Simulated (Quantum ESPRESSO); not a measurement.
Re (P6_3/mmc), space group P6_3/mmc: a2F against phonon energy.

Computed with Quantum ESPRESSO 7.5: DFT LDA, scalar-relativistic, plane waves, PseudoDojo 0.4.1 norm-conserving pseudopotentials. Settings: cutoff 979.6 eV, cold occupations, smearing width 0.2721 eV, n Wannier 18, projections Re: s;p;d, frozen window top 2.5 eV over the Fermi level, coarse k mesh 8×8×4, 4×4×2 q-mesh, 8×8×4 k-mesh, fine q mesh 13×13×7, fine mesh 26×26×14, delta width 0.05 eV, window 0.3 eV. The program's warnings: WARNING WARNING WARNING. The resistivity rests on one fine mesh, a coarse one, and its convergence is untested: it is no result for this metal. Spin–orbit coupling is left out, though Re is heavy. The q mesh of ph.x (4×4×2), the k mesh and smearing of the ground state (8×8×4) and EPW's coarse k mesh (8×8×4) were not varied.

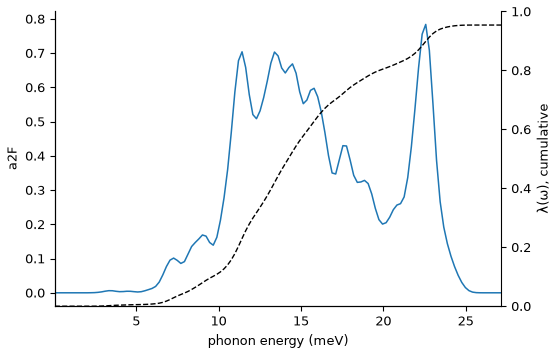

A2F, plotted against phonon energy. The dashed line is the running λ.

Read off the main features.

The coupling constant from the curve is λ = 0.95; modes below 14.0 meV give half. The most distinct maxima of the a2F lie at 11.4, 13.4 and 22.6 meV, the highest at 22.6 meV. λ = 2∫α²F(ω)/ω dω weights soft modes most: the lower half of the spectrum holds 23 % of the area but 33 % of λ.

Table of a2F by phonon energy; read off at these points:

```csv
phonon energy (meV),a2F
2.0,0
3.0,0.00364
4.0,0.00331
5.0,0.00275
6.0,0.0138
7.0,0.0910
8.0,0.0986
9.0,0.168
10.0,0.186
11.0,0.592
11.4,0.701
12.0,0.542
13.0,0.629
13.4,0.703
14.0,0.645
15.0,0.575
16.0,0.574
17.0,0.348
17.5,0.421
18.0,0.385
19.0,0.322
20.0,0.202
21.0,0.260
22.0,0.581
22.6,0.775
23.0,0.561
24.0,0.125
25.0,0.0146
26.0,3.4e-5
```

Measured cost of this study's runs, whether or not they are used above (LDA, Re, 2 atoms, cutoff 979.6 eV), all on 8 MPI ranks of Arm Neoverse N1, shared host:

| program | run | k-mesh | q-mesh | fine q-mesh | dense mesh | runs | wall time |
| --- | --- | --- | --- | --- | --- | --- | --- |
| Quantum ESPRESSO's pw.x | cell relaxation | 8×8×4 | – | – | – | 1 | 24 s |
| Quantum ESPRESSO's pw.x | SCF | 8×8×4 | – | – | – | 1 | 6.4 s |
| Quantum ESPRESSO's ph.x | phonons by linear response | 8×8×4 | 4×4×2 | – | – | 1 | 29 min |
| Quantum ESPRESSO's pw.x | bands at fixed density | – | – | – | – | 1 | 17 s |
| Quantum ESPRESSO's pw.x | states at fixed density | 8×8×4 | – | – | – | 1 | 93 s |
| Quantum ESPRESSO's epw.x | Wannier functions and couplings on the coarse meshes | 8×8×4 | 4×4×2 | – | – | 1 | 17 min |
| Quantum ESPRESSO's epw.x | Eliashberg function and coupling | 8×8×4 | 4×4×2 | 8×8×4 | 16×16×8 | 1 | 3 min |
| Quantum ESPRESSO's epw.x | resistivity from the Boltzmann equation | 8×8×4 | 4×4×2 | 10×10×5 | 20×20×10 | 1 | 4.1 min |
| Quantum ESPRESSO's epw.x | resistivity from the Boltzmann equation (altered settings) | 8×8×4 | 4×4×2 | 16×16×8 | 16×16×8 | 1 | 6.8 min |
| Quantum ESPRESSO's epw.x | Eliashberg function and coupling | 8×8×4 | 4×4×2 | 13×13×7 | 26×26×14 | 2 | 12 to 16 min each |

Each time is that of one step. Some steps read the files of earlier runs, which need not all be listed here.

[The logs of pw.x and epw.x are selected lines.]

[Logs are printed without paths, hosts, clocks, repeated set-up lines and the standing remarks that a program may print on its own settings, such as how far it seeks lower states.]

[Hosts, paths, dates, database ids (printed as entryN), source tags and the programs' standing remarks are cut or masked in the printed files.]
